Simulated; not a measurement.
# GaSb: Nb on a Ga site, part 3 of 4

What does Nb on a Ga site do to the electrons of GaSb? The defect is relaxed in a supercell and its densities are compared with the perfect crystal's.

DFT PBE, scalar-relativistic, plane waves, PAW.

## (4) The neutral defect

Input file input.yaml:

```yaml
crystal:
  lattice:
    - [6.480779, -3.741679, 7.132965]
    - [-6.480779, 3.741679, 7.132965]
    - [-6.480779, -11.225038, -7.132964]
  atoms:
    - { symbol: Nb, position: [0.0796555426, 0.4118030592, 9.76228e-05], spin: 1.03 }
    - { symbol: Ga, position: [0.5846979972, 0.9200757205, 0.0002116568] }
    - { symbol: Ga, position: [0.7461970712, 0.5832119002, 0.8317743306] }
    - { symbol: Ga, position: [0.2514252285, 0.0820867722, 0.833037005] }
    - { symbol: Ga, position: [0.4159351514, 0.7528784879, 0.6663035189] }
    - { symbol: Ga, position: [0.9156535664, 0.2522091779, 0.6650046751] }
    - { symbol: Ga, position: [0.0813396986, 0.9177119589, 0.499073066] }
    - { symbol: Ga, position: [0.5824279648, 0.4189328537, 0.5012156827] }
    - { symbol: Ga, position: [0.7499161921, 0.0868545636, 0.3340429934] }
    - { symbol: Ga, position: [0.2509638831, 0.5876079187, 0.3355474871] }
    - { symbol: Ga, position: [0.4185191901, 0.2490376923, 0.1672150701] }
    - { symbol: Ga, position: [0.9146556541, 0.7520135505, 0.1685281113] }
    - { symbol: Ga, position: [0.1649518382, 0.8327995652, -7.29003e-05] }
    - { symbol: Ga, position: [0.6660429598, 0.3318472126, -0.0001279509] }
    - { symbol: Ga, position: [0.835517726, -0.0026071538, 0.8315967256] }
    - { symbol: Ga, position: [0.3348097485, 0.5014910613, 0.8338817492] }
    - { symbol: Ga, position: [0.5011053554, 0.1647019101, 0.6670438901] }
    - { symbol: Ga, position: [0.0003256145, 0.6651844564, 0.6659038359] }
    - { symbol: Ga, position: [0.1695338963, 0.3326982621, 0.5010743109] }
    - { symbol: Ga, position: [0.6685428255, 0.8318872225, 0.4989869408] }
    - { symbol: Ga, position: [0.8341428964, 0.4976428791, 0.3328644684] }
    - { symbol: Ga, position: [0.3344371696, -0.0007441523, 0.3339055823] }
    - { symbol: Ga, position: [0.501056364, 0.6673811601, 0.1661744051] }
    - { symbol: Ga, position: [0.0040951254, 0.1662447505, 0.168284656] }
    - { symbol: Sb, position: [0.2673513622, 0.6018199825, 4.59955e-05], spin: 0.2 }
    - { symbol: Sb, position: [0.7736327054, 0.105479262, -1.79704e-05] }
    - { symbol: Sb, position: [0.9352377164, 0.7686371648, 0.8325899085] }
    - { symbol: Sb, position: [0.4362608212, 0.2710503936, 0.8331410744] }
    - { symbol: Sb, position: [0.6039347078, 0.9363548225, 0.665831131] }
    - { symbol: Sb, position: [0.104422253, 0.438037375, 0.666608226] }
    - { symbol: Sb, position: [0.2703709836, 0.103566323, 0.5004285923] }
    - { symbol: Sb, position: [0.7697977392, 0.6032338083, 0.4993958311] }
    - { symbol: Sb, position: [0.9382684496, 0.270598039, 0.3341623297] }
    - { symbol: Sb, position: [0.4379491722, 0.7715140867, 0.3334529664] }
    - { symbol: Sb, position: [0.6032092721, 0.4376477121, 0.1667345138] }
    - { symbol: Sb, position: [0.1026434673, 0.936354755, 0.167257995] }
    - { symbol: Sb, position: [0.3537992242, 0.0193031729, 7.89274e-05] }
    - { symbol: Sb, position: [0.8514660499, 0.5226798711, 0.0002411743], spin: 0.2 }
    - { symbol: Sb, position: [0.0216478057, 0.1841064357, 0.8301616608], spin: 0.2 }
    - { symbol: Sb, position: [0.519747286, 0.6889791765, 0.8322890496] }
    - { symbol: Sb, position: [0.6868102358, 0.3526190208, 0.6663532417] }
    - { symbol: Sb, position: [0.1871410331, 0.8534938685, 0.6658206276] }
    - { symbol: Sb, position: [0.3547385443, 0.5216935289, 0.5012688508] }
    - { symbol: Sb, position: [0.8537868381, 0.0207649899, 0.4991195712] }
    - { symbol: Sb, position: [0.0205864477, 0.6864760049, 0.3338200044] }
    - { symbol: Sb, position: [0.5215837361, 0.1879229805, 0.3345235275] }
    - { symbol: Sb, position: [0.6875730042, 0.8568415946, 0.1681117613] }
    - { symbol: Sb, position: [0.1919086783, 0.354554997, 0.1701932622], spin: 0.2 }
magnetization:
  spin_polarized: true
basis:
  ecutwfc: 420
  fft_grid_basis: typed
kpoints:
  mp_grid: { grid: [1, 1, 1] }
hamiltonian:
  xc: pbe
  pseudopotentials: { kind: paw }
scf:
  occupations: { method: gaussian, width: 0.05 }
output:
  forces: true
  stress: false
  eigenvalues: true
  bader: true
  write_density: true
  volumetric_format: npy
  populations: true
```

Run with:

```bash
$ dft run input.yaml --threads 8 --pin off --max-ram 16384MiB --backend cpu --events-out ev --progress --plain --runs-dir out
```

Standard output (excerpt; [...] marks lines left out):

```text
Warning: RAYON_NUM_THREADS=8 ignored (pool sized by the plan → 8); use --threads N
[...]
Pseudopotentials: kind: paw
Pseudopotential: Nb, paw, valence charge 13, recommended cutoff 420 eV (normal), Nb.paw
Pseudopotential: Ga, paw, valence charge 13, recommended cutoff 420 eV (normal), Ga.paw
Pseudopotential: Sb, paw, valence charge 15, recommended cutoff 420 eV (normal), Sb.paw
Functional definition: PBE
[...]
Crystal: 48 atoms, lattice volume = 1383.738 Å³
[...]
    37     Sb     -0.4763     0.0006     0.0341
    38     Sb     -0.4727     0.0006     0.0449
    39     Sb     -0.3354     0.0007     0.0200
    40     Sb     -0.3333     0.0006     0.0177
    41     Sb     -0.3420     0.0007     0.0101
    42     Sb     -0.3316     0.0007     0.0065
    43     Sb     -0.3318     0.0007     0.0064
    44     Sb     -0.3333     0.0006     0.0176
    45     Sb     -0.3420     0.0007     0.0101
    46     Sb     -0.3352     0.0007     0.0201
    47     Sb     -0.4727     0.0006     0.0449
  estimated error of the sums over rays = 5.5e-4 e
```

Wall time 2.8 min (8 threads of Arm Neoverse N1, shared host); peak memory 3.2 GiB.

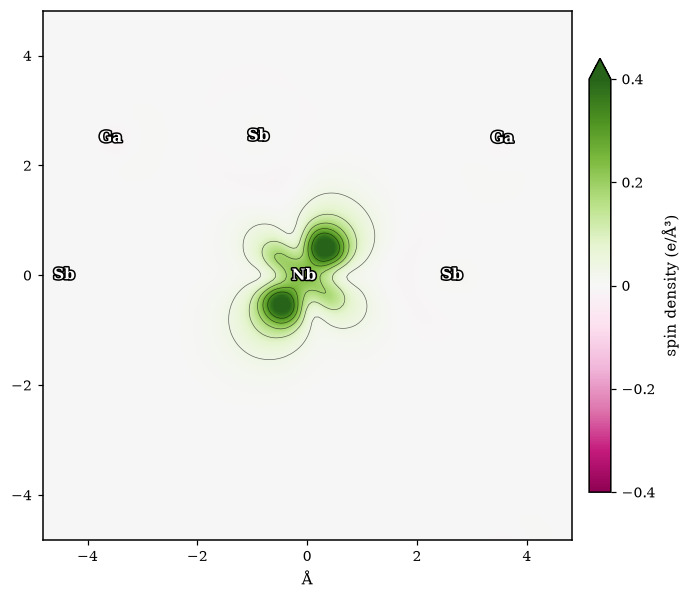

Spin density (up less down): a map on a plane through the defect site (centre) and two of its neighbours.

*What does the spin density show?*

- The supercell carries 2.0 μB.
- The unpaired spin is localised: about 80 % lies on the atoms within 3.2 Å of the site, which are 10 % of all atoms; mostly on the Nb atom at the site (65 %).

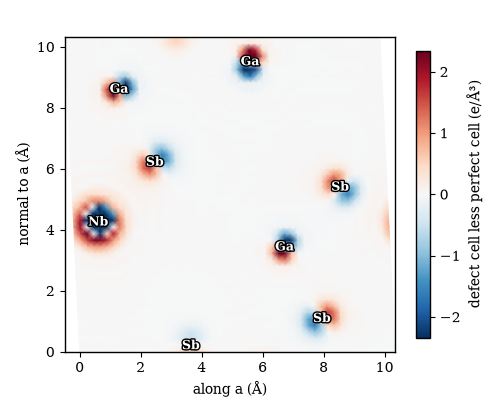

Density of the defect cell less that of the perfect one in a lattice plane of the grid's cell (edges 10.34 and 10.34 Å, at 0.000 of the third edge), which holds Nb and Ga and Sb; moved atoms show as pairs of gain and loss.

## (5) Energy-resolved densities of the defect cell

Input file input.yaml:

```yaml
crystal:
  lattice:
    - [6.480779, -3.741679, 7.132965]
    - [-6.480779, 3.741679, 7.132965]
    - [-6.480779, -11.225038, -7.132964]
  atoms:
    - { symbol: Nb, position: [0.0796555426, 0.4118030592, 9.76228e-05], spin: 1.03 }
    - { symbol: Ga, position: [0.5846979972, 0.9200757205, 0.0002116568] }
    - { symbol: Ga, position: [0.7461970712, 0.5832119002, 0.8317743306], spin: 0.01 }
    - { symbol: Ga, position: [0.2514252285, 0.0820867722, 0.833037005], spin: 0.01 }
    - { symbol: Ga, position: [0.4159351514, 0.7528784879, 0.6663035189] }
    - { symbol: Ga, position: [0.9156535664, 0.2522091779, 0.6650046751], spin: 0.01 }
    - { symbol: Ga, position: [0.0813396986, 0.9177119589, 0.499073066] }
    - { symbol: Ga, position: [0.5824279648, 0.4189328537, 0.5012156827] }
    - { symbol: Ga, position: [0.7499161921, 0.0868545636, 0.3340429934] }
    - { symbol: Ga, position: [0.2509638831, 0.5876079187, 0.3355474871], spin: 0.01 }
    - { symbol: Ga, position: [0.4185191901, 0.2490376923, 0.1672150701], spin: 0.01 }
    - { symbol: Ga, position: [0.9146556541, 0.7520135505, 0.1685281113], spin: 0.01 }
    - { symbol: Ga, position: [0.1649518382, 0.8327995652, -7.29003e-05], spin: 0.01 }
    - { symbol: Ga, position: [0.6660429598, 0.3318472126, -0.0001279509], spin: 0.01 }
    - { symbol: Ga, position: [0.835517726, -0.0026071538, 0.8315967256], spin: 0.01 }
    - { symbol: Ga, position: [0.3348097485, 0.5014910613, 0.8338817492], spin: 0.01 }
    - { symbol: Ga, position: [0.5011053554, 0.1647019101, 0.6670438901] }
    - { symbol: Ga, position: [0.0003256145, 0.6651844564, 0.6659038359] }
    - { symbol: Ga, position: [0.1695338963, 0.3326982621, 0.5010743109] }
    - { symbol: Ga, position: [0.6685428255, 0.8318872225, 0.4989869408] }
    - { symbol: Ga, position: [0.8341428964, 0.4976428791, 0.3328644684] }
    - { symbol: Ga, position: [0.3344371696, -0.0007441523, 0.3339055823] }
    - { symbol: Ga, position: [0.501056364, 0.6673811601, 0.1661744051], spin: 0.01 }
    - { symbol: Ga, position: [0.0040951254, 0.1662447505, 0.168284656], spin: 0.01 }
    - { symbol: Sb, position: [0.2673513622, 0.6018199825, 4.59955e-05], spin: -0.01 }
    - { symbol: Sb, position: [0.7736327054, 0.105479262, -1.79704e-05] }
    - { symbol: Sb, position: [0.9352377164, 0.7686371648, 0.8325899085] }
    - { symbol: Sb, position: [0.4362608212, 0.2710503936, 0.8331410744] }
    - { symbol: Sb, position: [0.6039347078, 0.9363548225, 0.665831131] }
    - { symbol: Sb, position: [0.104422253, 0.438037375, 0.666608226] }
    - { symbol: Sb, position: [0.2703709836, 0.103566323, 0.5004285923] }
    - { symbol: Sb, position: [0.7697977392, 0.6032338083, 0.4993958311] }
    - { symbol: Sb, position: [0.9382684496, 0.270598039, 0.3341623297] }
    - { symbol: Sb, position: [0.4379491722, 0.7715140867, 0.3334529664] }
    - { symbol: Sb, position: [0.6032092721, 0.4376477121, 0.1667345138] }
    - { symbol: Sb, position: [0.1026434673, 0.936354755, 0.167257995] }
    - { symbol: Sb, position: [0.3537992242, 0.0193031729, 7.89274e-05] }
    - { symbol: Sb, position: [0.8514660499, 0.5226798711, 0.0002411743], spin: -0.02 }
    - { symbol: Sb, position: [0.0216478057, 0.1841064357, 0.8301616608], spin: -0.02 }
    - { symbol: Sb, position: [0.519747286, 0.6889791765, 0.8322890496], spin: 0.01 }
    - { symbol: Sb, position: [0.6868102358, 0.3526190208, 0.6663532417] }
    - { symbol: Sb, position: [0.1871410331, 0.8534938685, 0.6658206276] }
    - { symbol: Sb, position: [0.3547385443, 0.5216935289, 0.5012688508] }
    - { symbol: Sb, position: [0.8537868381, 0.0207649899, 0.4991195712] }
    - { symbol: Sb, position: [0.0205864477, 0.6864760049, 0.3338200044] }
    - { symbol: Sb, position: [0.5215837361, 0.1879229805, 0.3345235275] }
    - { symbol: Sb, position: [0.6875730042, 0.8568415946, 0.1681117613], spin: 0.01 }
    - { symbol: Sb, position: [0.1919086783, 0.354554997, 0.1701932622], spin: -0.02 }
magnetization:
  spin_polarized: true
basis:
  ecutwfc: 420
  fft_grid_basis: typed
kpoints:
  mp_grid: { grid: [1, 1, 1] }
hamiltonian:
  xc: pbe
  pseudopotentials: { kind: paw }
scf:
  occupations: { method: gaussian, width: 0.05 }
  n_extra_bands: 18
output:
  forces: true
  stress: false
  eigenvalues: true
  bader: false
  write_density: false
  volumetric_format: npy
  populations: true
  band_densities:
    - { e_range: [-0.7, -0.09] }
    - { e_range: [0.09, 0.7] }
    - { e_range: [0.07, 0.32] }
    - { e_range: [-0.44, -0.07] }
    - { e_range: [3.86, 4.02] }
  dos:
    e_range: [-30, 8]
    de: 0.02
    method: { smearing: { sigma: 0.03, scheme: gaussian } }
    projected: { site_lists: { Ga: [Ga], Nb: [Nb], Sb: [Sb] } }
checkpoint:
  read: start.run
  write: ck
  compress: false
  write_wavefunctions: false
  write_every: 100000
```

Run with:

```bash
$ dft run input.yaml --threads 8 --pin off --max-ram 16384MiB --backend cpu --events-out ev --progress --plain --runs-dir out
```

Standard output (excerpt; [...] marks lines left out):

```text
Warning: the band count 354 (scf.n_extra_bands) hosts the net moment |M| = 1.1000 μB (N_el = 672) but caps the reachable moment at 2·n_bands − N_el = 36.0000 μB, below the 404 bands that the automatic rule leaves for it — a moment growing past the seed, or the majority channel's smearing [...]
Warning: checkpoint.read: spin seed differs: saved a2d45bf28622…, current b77b703c7567…; the loaded state replaces the seed-built initial guess (but the starting_ns of a DFT+U solve that opens without the state's occupation matrices), so the run may converge into the producing seed's [...]
Warning: RAYON_NUM_THREADS=8 ignored (pool sized by the plan → 8); use --threads N
[...]
    41     Sb     14.6636     0.0050
    42     Sb     14.6576     0.0029
    43     Sb     14.6577     0.0028
    44     Sb     14.6528     0.0115
    45     Sb     14.6635     0.0050
    46     Sb     14.6611     0.0180
    47     Sb     14.7733    -0.0443
  spilling = 0.001622 (of n_electrons = 672.000000)
--- Band densities, each state counted as filled ---
  window                                       electrons  max residual (eV)  cut levels
  e_range: [-0.7, -0.09]             5.000000 + 3.000000             1.5e-6           0
  e_range: [0.09, 0.7]               4.000000 + 4.000000             2.6e-6           0
  e_range: [0.07, 0.32]              2.000000 + 2.000000             1.2e-6           0
  e_range: [-0.44, -0.07]            5.000000 + 3.000000             1.5e-6           0
  e_range: [3.86, 4.02]              5.000000 + 5.000000             1.1e-6           0
```

Wall time 72 s (8 threads of Arm Neoverse N1, shared host); peak memory 5 GiB.

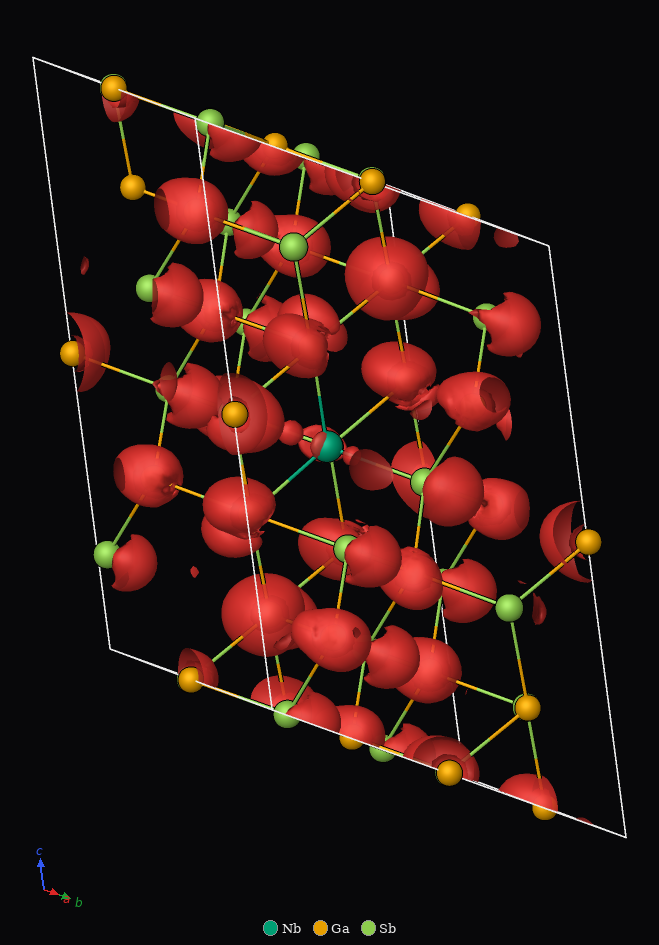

Density of the Kohn–Sham states between +0.07 and +0.32 eV from the Fermi level, scaled to one electron: red surface at 0.003 1/Å³, in the supercell (defect at the centre) seen slightly off an axis.

*Is this a localised defect state, and where does it sit?*

- The state is spread through the supercell, as for a shallow or band-like state: about 10 % lies on the atoms within 3.2 Å of the site, which are 10 % of all atoms.
- Its character is Ga 4s (40 %), Sb 5s (30 %) and Sb 5p (15 %).
- The window holds 4 spin-orbitals, empty.
- The perfect supercell's gap is 0.0 eV at this level.

(Part 3 of 4 ends here.)
